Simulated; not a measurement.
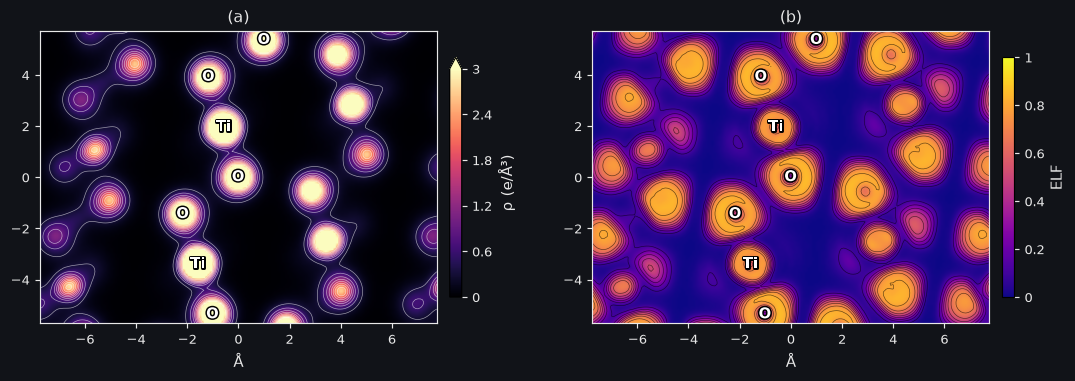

Figure 1: TiO2. (a) valence charge density (pseudo); (b) electron localisation function on the (111) plane of the conventional cell.

Space group R-3m; a structure from a database of computed crystals, not necessarily the ambient phase; not relaxed (largest force 0.7 eV/Å); computed pressure about −15 GPa in this cell; computed without spin polarisation; Hubbard U of 4 eV on Ti d only; PAW files of the earlier set (soft_1).

Theory: DFT PBE+U+D3(BJ), scalar-relativistic, plane waves, PAW.

Core electrons are frozen (PAW), and the valence fields are smoothed inside the atomic spheres.

Question: What does the map show?

Answer: The section cuts through Ti and O sites.
Atoms just off the plane (Ti, 0.4 Å away and O, 0.3 Å away) can leave unmarked features too.
Ti–O (2.05 Å): ρ at the midpoint is about 0.61 e/Å³; the ELF peaks at about 0.80 in the valence shell of O, 0.6 Å from its nucleus, and is about 0.20 at the midpoint: no shared electron pair shows on this line.
Between the atoms the lowest density in this plane is 0.006 e/Å³.
The features right at Ti lie inside the PAW spheres, where the map follows smoothed inner orbitals and isn't to be read closely.

Question: Metal or insulator at this level of theory?

Answer: It is gapped, with a Kohn–Sham gap of 2.5 eV on the k-point mesh (the band edges may lie off the mesh, which would make the gap smaller).

The PBE+U+D3(BJ) single point behind this (3 atoms in its input) took 30 s of wall time on one thread of Arm Neoverse N1, with a peak memory of 0.51 GiB. Command: `dft run input.yaml --threads 1 --pin off --max-ram 2048MiB --backend cpu --events-out ev --progress --plain --runs-dir out`. The host was shared, so the time is rough. The program was a development build.
